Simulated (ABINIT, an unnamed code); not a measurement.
# Cs (Im-3m): phonons and their coupling to the electrons

How strong is the electron-phonon coupling in Cs (Im-3m)?

Program: ABINIT 10.8.3. Level of theory: DFT PBE, scalar-relativistic, plane waves, PseudoDojo norm-conserving pseudopotentials. Results are calculated unless marked as measured.

### 1. The starting structure

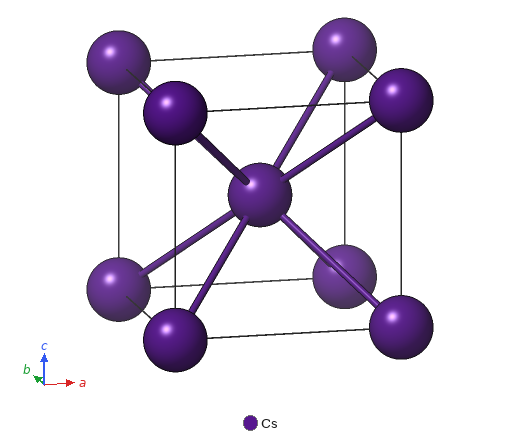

The starting structure, seen slightly off an axis (caesium purple). This picture shows the conventional cell, with its axes. Some periodic images of atoms are drawn too.

As a file:

```cif
data_structure
_symmetry_space_group_name_H-M 'Im-3m'
_symmetry_Int_Tables_number 229
_cell_length_a 6.1566
_cell_length_b 6.1566
_cell_length_c 6.1566
_cell_angle_alpha 90.000
_cell_angle_beta 90.000
_cell_angle_gamma 90.000
_cell_volume 233.36
loop_
_atom_site_label
_atom_site_type_symbol
_atom_site_symmetry_multiplicity
_atom_site_Wyckoff_symbol
_atom_site_fract_x
_atom_site_fract_y
_atom_site_fract_z
_atom_site_occupancy
Cs1 Cs 2 a 0.00000 0.00000 0.00000 1
```

### 2. Relaxation

The harmonic expansion needs vanishing forces, and a free crystal bears no stress, so cell and atoms are brought to rest. Stress is more sensitive to the basis than forces are: the last 3 Ha under the cutoff are smoothed with ecutsm, and the cutoff is raised above that of the later runs.

The starting cell comes from a relaxation made beforehand in the unnamed code (PBE, PseudoDojo NC).

relax.abi reads:

```
# relaxation
ionmov 2
optcell 2
dilatmx 1.08
ntime 40
tolmxf 1.0d-05
tolvrs 1.0d-14
prtwf 0
prtden 0
chksymtnons 0

# basis, mesh and filling
ecut 25.0
ecutsm 3.0
ngkpt 8 8 8
nshiftk 1
shiftk 0.0 0.0 0.0
istwfk *1
occopt 7
tsmear 0.01
nband 10
nstep 100
diemac 1000000.0
prtebands 0
prtgsr 0

# cell and atoms
acell 3*1.0 Angstrom
rprim 
    -3.078309872 3.078309872 3.078309872
    3.078309872 -3.078309872 3.078309872
    3.078309872 3.078309872 -3.078309872
ntypat 1
znucl 55
natom 1
typat 1
xred 
    0.0 0.0 0.0
pp_dirpath "./pseudo"
pseudos "Cs.upf"
```

Command:

```bash
$ OMP_NUM_THREADS=1 mpirun -n 4 abinit relax.abi > relax.log
```

Numbers of over 12 decimals in the logs are rounded to 6 here.

relax.abo, the main output file:

```text
[banners, grids, parts of the stress and lines that vanish by symmetry left out]
- input  file    -> relax.abi
- output file    -> relax.abo
- root for input  files -> relaxi
[...]
Symmetries : space group Im -3 m (#229); Bravais cI (body-center cubic)
[...]
mpw =        5948          nfft =      125000          nkpt =          29
[...]
== DATASET  1 ==================================================================
[...]
cutoff_energies: {ecut:  25.0, pawecutdg:  -1.0, }
[...]
ETOT  1  -23.372790556342    -2.337E+01 1.392E-02 1.443E+00
 ETOT  2  -23.377386767155    -4.596E-03 1.245E-03 8.853E-02
 ETOT  3  -23.377390624005    -3.857E-06 1.003E-04 7.275E-03
 ETOT  4  -23.377390808000    -1.840E-07 6.753E-05 1.560E-03
 ETOT  5  -23.377390848941    -4.094E-08 3.403E-05 3.984E-05
[...]
ETOT 11  -23.377390850852     2.082E-12 4.341E-06 1.446E-14
 ETOT 12  -23.377390850854    -2.132E-12 4.271E-06 4.593E-16
 At SCF step   12       vres2   =  4.59E-16 < tolvrs=  1.00E-14 =>converged.
[...]
sigma(1 1)= -8.79379818E-08  sigma(3 2)=  0.00000000E+00
  sigma(2 2)= -8.79379818E-08  sigma(3 1)=  0.00000000E+00
  sigma(3 3)= -8.79379818E-08  sigma(2 1)=  0.00000000E+00
[...]
convergence: {deltae: -2.132E-12, res2:  4.593E-16, residm:  4.271E-06, diffor: null, }
etotal    :  -2.33773909E+01
[...]
At Broyd/MD step   1, gradients are converged :
[...]
sigma(1 1)= -8.79379818E-08  sigma(3 2)=  0.00000000E+00
  sigma(2 2)= -8.79379818E-08  sigma(3 1)=  0.00000000E+00
  sigma(3 3)= -8.79379818E-08  sigma(2 1)=  0.00000000E+00
[...]
- sigma(1 1)= -2.58722475E-03  sigma(3 2)=  0.00000000E+00
- sigma(2 2)= -2.58722475E-03  sigma(3 1)=  0.00000000E+00
- sigma(3 3)= -2.58722475E-03  sigma(2 1)=  0.00000000E+00
[...]
fcart     -0.0000000000E+00 -0.0000000000E+00 -0.0000000000E+00
           strten     -8.7937981812E-08 -8.7937981812E-08 -8.7937981812E-08
================================================================================

[key lines of the parts left out:]
pressure_GPa:   2.5872E-03
Total energy (etotal) [Ha]= -2.33773908508540E+01
```

It took 24 s on 4 MPI ranks of Intel Xeon at 2.70GHz, shared host; 94 s of CPU time.

Little changed from the start: no atom moved by 0.005 Å and no cell edge by 0.1 %.

Numbers from this step:

| Quantity | Value |
| --- | --- |
| volume per atom | 116.7 Å³ |
| pressure | 0.002587 GPa |
| gap on the k-mesh | 0 eV |

### 3. Self-consistent run for the response

First-order wavefunctions inherit every error of the ground state, hence the very tight tolvrs. Occupations are smeared.

gs.abi reads:

```
# ground state
tolvrs 1.0d-16
prtden 1
prtwf 1

# basis, mesh and filling
ecut 19.0
ngkpt 8 8 8
nshiftk 1
shiftk 0.0 0.0 0.0
istwfk *1
occopt 7
tsmear 0.01
nband 10
nstep 100
diemac 1000000.0
prtebands 0
prtgsr 0

# cell and atoms
acell 3*1.0 Angstrom
rprim 
    -3.078309874 3.078309874 3.078309874
    3.078309874 -3.078309874 3.078309874
    3.078309874 3.078309874 -3.078309874
ntypat 1
znucl 55
natom 1
typat 1
xred 
    0.0 0.0 0.0
pp_dirpath "./pseudo"
pseudos "Cs.upf"
```

Command:

```bash
$ OMP_NUM_THREADS=1 mpirun -n 4 abinit gs.abi > gs.log
```

gs.abo, the main output file:

```text
[banners, grids, parts of the stress and lines that vanish by symmetry left out]
- input  file    -> gs.abi
- output file    -> gs.abo
- root for input  files -> gsi
[...]
Symmetries : space group Im -3 m (#229); Bravais cI (body-center cubic)
[...]
mpw =        3151          nfft =       64000          nkpt =          29
[...]
== DATASET  1 ==================================================================
[...]
cutoff_energies: {ecut:  19.0, pawecutdg:  -1.0, }
[...]
ETOT  1  -23.373714625070    -2.337E+01 1.450E-02 8.142E-01
 ETOT  2  -23.377369434739    -3.655E-03 7.465E-04 4.411E-02
 ETOT  3  -23.377371483232    -2.048E-06 3.439E-04 4.527E-03
 ETOT  4  -23.377371645639    -1.624E-07 1.045E-04 1.162E-03
 ETOT  5  -23.377371701441    -5.580E-08 7.131E-05 4.701E-05
[...]
ETOT 11  -23.377371705380    -7.070E-13 3.462E-06 1.883E-15
 ETOT 12  -23.377371705379     6.324E-13 4.573E-06 4.239E-17
 At SCF step   12       vres2   =  4.24E-17 < tolvrs=  1.00E-16 =>converged.
[...]
sigma(1 1)= -2.98847216E-08  sigma(3 2)=  0.00000000E+00
  sigma(2 2)= -2.98847216E-08  sigma(3 1)=  0.00000000E+00
  sigma(3 3)= -2.98847216E-08  sigma(2 1)=  0.00000000E+00
[...]
convergence: {deltae:  6.324E-13, res2:  4.239E-17, residm:  4.573E-06, diffor: null, }
etotal    :  -2.33773717E+01
[...]
sigma(1 1)= -2.98847216E-08  sigma(3 2)=  0.00000000E+00
  sigma(2 2)= -2.98847216E-08  sigma(3 1)=  0.00000000E+00
  sigma(3 3)= -2.98847216E-08  sigma(2 1)=  0.00000000E+00
[...]
- sigma(1 1)= -8.79238866E-04  sigma(3 2)=  0.00000000E+00
- sigma(2 2)= -8.79238866E-04  sigma(3 1)=  0.00000000E+00
- sigma(3 3)= -8.79238866E-04  sigma(2 1)=  0.00000000E+00
[...]
fcart     -0.0000000000E+00 -0.0000000000E+00 -0.0000000000E+00
           strten     -2.9884721620E-08 -2.9884721620E-08 -2.9884721620E-08
================================================================================

[key lines of the parts left out:]
pressure_GPa:   8.7924E-04
```

The job ended after 12 s (4 MPI ranks; 46 s of CPU time).

This step gave:

```
pressure : 8.79e-4 GPa
```

The cell stands at 8.8e-4 GPa, close enough for phonons.

### 4. Linear response at Γ

At q = 0 one unit cell holds all displacements. The response is solved for single atoms along the cell's directions, and symmetry skips those that follow from others. The crystal is treated as a metal, which screens a static field, so no field response is asked.

dfpt_gamma.abi reads:

```

# common to the responses
getwfk_filepath "gso_WFK"
kptopt 2
nqpt 1
qpt 0.0 0.0 0.0
asr 0
chneut 0

# displacements
rfphon 1
rfatpol 1 1
rfdir 1 1 1
tolvrs 1.0d-10
prtwf 0
prtpot 1

# basis, mesh and filling
ecut 19.0
ngkpt 8 8 8
nshiftk 1
shiftk 0.0 0.0 0.0
istwfk *1
occopt 7
tsmear 0.01
nband 10
nstep 100
diemac 1000000.0
prtebands 0
prtgsr 0

# cell and atoms
acell 3*1.0 Angstrom
rprim 
    -3.078309874 3.078309874 3.078309874
    3.078309874 -3.078309874 3.078309874
    3.078309874 3.078309874 -3.078309874
ntypat 1
znucl 55
natom 1
typat 1
xred 
    0.0 0.0 0.0
pp_dirpath "./pseudo"
pseudos "Cs.upf"
```

Command:

```bash
$ OMP_NUM_THREADS=1 mpirun -n 4 abinit dfpt_gamma.abi > dfpt_gamma.log
```

dfpt_gamma.abo, the main output file:

```text
[banners, grids, parts of the stress and lines that vanish by symmetry left out]
- input  file    -> dfpt_gamma.abi
- output file    -> dfpt_gamma.abo
- root for input  files -> dfpt_gammai
- root for output files -> dfpt_gammao

 Symmetries : space group Im -3 m (#229); Bravais cI (body-center cubic)
================================================================================
 Values of the parameters that define the memory need of the present run (RF).
     intxc =       0      iscf =       7    lmnmax =       8     lnmax =       8
     mgfft =      40  mpssoang =       4    mqgrid =    3001     natom =       1
  nloc_mem =       1    nspden =       1   nspinor =       1    nsppol =       1
      nsym =      48    n1xccc =    2501    ntypat =       1    occopt =       7
   xclevel =       2
-    mband =          10        mffmem =           1         mkmem =          65
-   mkqmem =          65        mk1mem =          65           mpw =        3151
      nfft =       64000          nkpt =         260
- my_mband =          10
================================================================================
================================================================================

--------------------------------------------------------------------------------
------------- Echo of variables that govern the present computation ------------
--------------------------------------------------------------------------------
-
- outvars: echo of selected default values
-   iomode0 =  0 , fftalg0 =312 , wfoptalg0 =  0
-
- outvars: echo of global parameters not present in the input file
-  max_nthreads =    1
-
 -outvars: echo values of preprocessed input variables --------
            acell      1.8897261259E+00  1.8897261259E+00  1.8897261259E+00 Bohr
              amu      1.32905430E+02
              asr           0
           chneut           0
             ecut      1.90000000E+01 Hartree
-          fftalg         312
           istwfk        1    0    0    0    1    0    0    0    0    0
                         0    0    0    0    0    0    0    0    0    0
                         0    0    0    0    0    0    0    0    0    1
                         0    0    0    1    0    0    0    0    0    0
                         0    0    0    0    0    0    0    0    0    0
                       outvar_i_n : Printing only first  50 k-points.
              ixc     -101130
              kpt      0.00000000E+00  0.00000000E+00  0.00000000E+00
                       1.25000000E-01  0.00000000E+00  0.00000000E+00
                       2.50000000E-01  0.00000000E+00  0.00000000E+00
                       3.75000000E-01  0.00000000E+00  0.00000000E+00
                       [...]
                       outvar_i_n : Printing only first  50 k-points.
           kptopt           2
         kptrlatt        8    0    0      0    8    0      0    0    8
          kptrlen      8.06049693E+01
P           mkmem          65
P          mkqmem          65
P          mk1mem          65
            natom           1
            nband          10
           nbdbuf           2
            ngfft          40      40      40
             nkpt         260
             nqpt           1
            nstep         100
             nsym          48
           ntypat           1
              occ      2.000000  2.000000  2.000000  2.000000  1.000000  0.000000
                       0.000000  0.000000  0.000000  0.000000
                       2.000000  2.000000  2.000000  2.000000  1.000000  0.000000
                       0.000000  0.000000  0.000000  0.000000
                       [...]
                       prtocc : prtvol=0, do not print more k-points.
           occopt           7
        optdriver           1
        prtebands           0
           prtgsr           0
           prtpot           1
            prtwf           0
           rfphon           1
            rprim     -3.0783098740E+00  3.0783098740E+00  3.0783098740E+00
                       3.0783098740E+00 -3.0783098740E+00  3.0783098740E+00
                       3.0783098740E+00  3.0783098740E+00 -3.0783098740E+00
          spgroup         229
           symrel      1  0  0   0  1  0   0  0  1      -1  0  0   0 -1  0   0  0 -1
                      -1 -1 -1   0  0  1   0  1  0       1  1  1   0  0 -1   0 -1  0
                       0  1  0   1  0  0  -1 -1 -1       0 -1  0  -1  0  0   1  1  1
                       0  0  1  -1 -1 -1   1  0  0       0  0 -1   1  1  1  -1  0  0
                       [...]
           tolvrs      1.00000000E-10
            typat      1
              wtk        0.00195    0.00391    0.00391    0.00391    0.00195    0.00391
                         0.00391    0.00391    0.00391    0.00391    0.00391    0.00391
                         0.00391    0.00391    0.00391    0.00391    0.00391    0.00391
                         0.00391    0.00391    0.00391    0.00391    0.00391    0.00391
                       [...]
                       outvars : Printing only first  50 k-points.
            znucl       55.00000

================================================================================

 chkinp: Checking input parameters for consistency.

================================================================================
== DATASET  1 ==================================================================
-   mpi_nproc: 4, omp_nthreads: 1 (-1 if OMP is not activated)

--- !DatasetInfo
iteration_state: {dtset: 1, }
dimensions: {natom: 1, nkpt: 260, mband: 10, nsppol: 1, nspinor: 1, nspden: 1, mpw: 3151, }
cutoff_energies: {ecut:  19.0, pawecutdg:  -1.0, }
electrons: {nelect:   9.00000000E+00, charge:   0.00000000E+00, occopt:   7.00000000E+00, tsmear:   1.00000000E-02, }
meta: {optdriver: 1, rfphon: 1, }
...

 mkfilename: getwfk from: gso_WFK

 Real(R)+Recip(G) space primitive vectors, cartesian coordinates (Bohr,Bohr^-1):
 R(1)= -5.8171626  5.8171626  5.8171626  G(1)=  0.0000000  0.0859526  0.0859526
 R(2)=  5.8171626 -5.8171626  5.8171626  G(2)=  0.0859526  0.0000000  0.0859526
 R(3)=  5.8171626  5.8171626 -5.8171626  G(3)=  0.0859526  0.0859526  0.0000000
 Unit cell volume ucvol=  7.8739672E+02 bohr^3
 Angles (23,13,12)=  1.09471221E+02  1.09471221E+02  1.09471221E+02 degrees
 setup1 : take into account q-point for computing boxcut.

 getcut: wavevector=  0.0000  0.0000  0.0000  ngfft=  40  40  40
         ecut(hartree)=     19.000   => boxcut(ratio)=   2.02450

--- Pseudopotential description ------------------------------------------------
- pspini: atom type   1  psp file is ./pseudo/Cs.upf

   2.05349721E+02                                ecore*ucvol(ha*bohr**3)
--------------------------------------------------------------------------------

 ==>  initialize data related to q vector <==

 The list of irreducible perturbations for this q vector is:
    1)    idir= 1    ipert=   1

================================================================================

 The perturbation idir=   2  ipert=   1 is
 symmetric of a previously calculated perturbation.
 So, its SCF calculation is not needed.

 The perturbation idir=   3  ipert=   1 is
 symmetric of a previously calculated perturbation.
 So, its SCF calculation is not needed.

--------------------------------------------------------------------------------
 Perturbation wavevector (in red.coord.)   0.000000  0.000000  0.000000
 Perturbation : displacement of atom   1   along direction   1
 Found     6 symmetries that leave the perturbation invariant.
 symkpt : the number of k-points, thanks to the symmetries,
 is reduced to    65 .

--------------------------------------------------------------------------------

--------------------------------------------------------------------------------

 dfpt_looppert : total number of electrons, from k and k+q
  fully or partially occupied states are    9.000000E+00 and    9.000000E+00.
 Initialisation of the first-order wave-functions :
  ireadwf=   0

--- !BeginCycle
iteration_state: {dtset: 1, }
solver: {iscf: 7, nstep: 100, nline: 4, wfoptalg: 0, }
tolerances: {tolvrs: 1.00E-10, }
...

     iter   2DEtotal(Ha)        deltaE(Ha) residm    vres2
-ETOT  1  0.572747     -9.834E+02 4.586E+00 3.276E+01
 ETOT  2  6.76527746090017E-03 -5.660E-01 3.132E-02 1.115E+01
 ETOT  3  3.39396243499834E-03 -3.371E-03 4.833E-04 1.358E+00
 ETOT  4  3.14295238730722E-03 -2.510E-04 2.298E-05 3.007E-01
 ETOT  5  3.10446157654098E-03 -3.849E-05 2.431E-06 2.737E-02
 ETOT  6  3.09903445567272E-03 -5.427E-06 2.244E-07 4.538E-04
 ETOT  7  3.09893941120265E-03 -9.504E-08 8.484E-09 2.384E-05
 ETOT  8  3.09893640100256E-03 -3.010E-09 1.460E-10 1.089E-06
 ETOT  9  3.09893608574896E-03 -3.153E-10 1.104E-11 1.530E-08
 ETOT 10  3.09893607858669E-03 -7.162E-12 5.408E-13 3.377E-10
 ETOT 11  3.09893609484391E-03  1.626E-11 2.237E-14 5.065E-12

 At SCF step   11       vres2   =  5.07E-12 < tolvrs=  1.00E-10 =>converged.
================================================================================

 ----iterations are completed or convergence reached----

 Mean square residual over all n,k,spin=   14.847E-16; max=  22.371E-15

 Thirteen components of 2nd-order total energy (hartree) are
 1,2,3: 0th-order hamiltonian combined with 1st-order wavefunctions
     kin0=   6.70061192E+02 eigvalue=   1.28235349E+02  local=  -5.51259220E+02
 4,5,6: 1st-order hamiltonian combined with 1st and 0th-order wfs
 loc psp =  -7.95095424E+02  Hartree=   2.89800185E+02     xc=  -8.98639408E+01
 note that "loc psp" includes a xc core correction that could be resolved
 7,8,9: eventually, occupation + non-local contributions
    edocc=   8.95620964E+01     enl0=   4.47386751E+02   enl1=  -1.17274940E+03
 1-9 gives the relaxation energy (to be shifted if some occ is /=2.0)
   erelax=  -9.83922412E+02
 10,11,12 Non-relaxation  contributions : frozen-wavefunctions and Ewald
 fr.local=   3.96662746E+02 fr.nonlo=   5.86377250E+02  Ewald=   0.00000000E+00
 13,14 Frozen wf xc core corrections (1) and (2)
 frxc 1  =  -1.18268077E+02  frxc 2 =   1.19153592E+02
 Resulting in :
 2DEtotal=    0.3098936095E-02 Ha. Also 2DEtotal=    0.843263470284E-01 eV
    (2DErelax=   -9.8392241202E+02 Ha. 2DEnonrelax=    9.8392551096E+02 Ha)
    (  non-var. 2DEtotal :    3.0989066289E-03 Ha)

================================================================================

 ---- first-order wavefunction calculations are completed ----

 ==> Compute Derivative Database <==

  2nd-order matrix (non-cartesian coordinates, masses not included,
   asr not included )
     j1       j2             matrix element
  dir pert dir pert     real part     imaginary part

   1    1   1    1         0.0030989051         0.0000000000
   1    1   2    1        -0.0010329684         0.0000000000
   1    1   3    1        -0.0010329684         0.0000000000
   1    1   2    3         0.0000000000         0.0000000000
   1    1   3    3         0.0000000000         0.0000000000

   2    1   1    1        -0.0010329684         0.0000000000
   2    1   2    1         0.0030989051         0.0000000000
   2    1   3    1        -0.0010329684         0.0000000000
   2    1   1    3         0.0000000000         0.0000000000
   2    1   3    3         0.0000000000         0.0000000000

   3    1   1    1        -0.0010329684         0.0000000000
   3    1   2    1        -0.0010329684         0.0000000000
   3    1   3    1         0.0030989051         0.0000000000
   3    1   1    3         0.0000000000         0.0000000000
   3    1   2    3         0.0000000000         0.0000000000

   1    3   2    1         0.0000000000         0.0000000000
   1    3   3    1         0.0000000000         0.0000000000

   2    3   1    1         0.0000000000         0.0000000000
   2    3   3    1         0.0000000000         0.0000000000

   3    3   1    1         0.0000000000         0.0000000000
   3    3   2    1         0.0000000000         0.0000000000

  Dynamical matrix, in cartesian coordinates,
   if specified in the inputs, asr has been imposed
     j1       j2             matrix element
  dir pert dir pert     real part    imaginary part

   1    1   1    1         0.0000305256         0.0000000000
   1    1   2    1        -0.0000000000         0.0000000000
   1    1   3    1        -0.0000000000         0.0000000000

   2    1   1    1        -0.0000000000         0.0000000000
   2    1   2    1         0.0000305256         0.0000000000
   2    1   3    1        -0.0000000000         0.0000000000

   3    1   1    1        -0.0000000000         0.0000000000
   3    1   2    1        -0.0000000000         0.0000000000
   3    1   3    1         0.0000305256         0.0000000000

  Phonon wavevector (reduced coordinates) :  0.00000  0.00000  0.00000
 Phonon energies in Hartree :
   1.122486E-05  1.122486E-05  1.122486E-05
 Phonon frequencies in cm-1    :
-  2.463572E+00  2.463572E+00  2.463572E+00

== END DATASET(S) ==============================================================
================================================================================

 -outvars: echo values of variables after computation
            acell      1.8897261259E+00  1.8897261259E+00  1.8897261259E+00 Bohr
           etotal      3.0989360948E-03
            fcart      0.0000000000E+00  0.0000000000E+00  0.0000000000E+00
           strten      0.0000000000E+00  0.0000000000E+00  0.0000000000E+00
================================================================================
```

Elapsed: 23 s, on 4 MPI ranks.

With one atom there are acoustic modes alone, which should vanish; they come out at 2.46 cm⁻¹ in size, the error that the sum rule removes later.

(Continued in part 2 of 5.)

[Host names and launcher messages were left out of these logs when they were recorded.]

[Logs are printed without paths, hosts, clocks, repeated set-up lines and the standing remarks that a program may print on its own settings, such as how far it seeks lower states.]

[Hosts, paths, dates, database ids (printed as entryN), source tags and the programs' standing remarks are cut or masked in the printed files.]
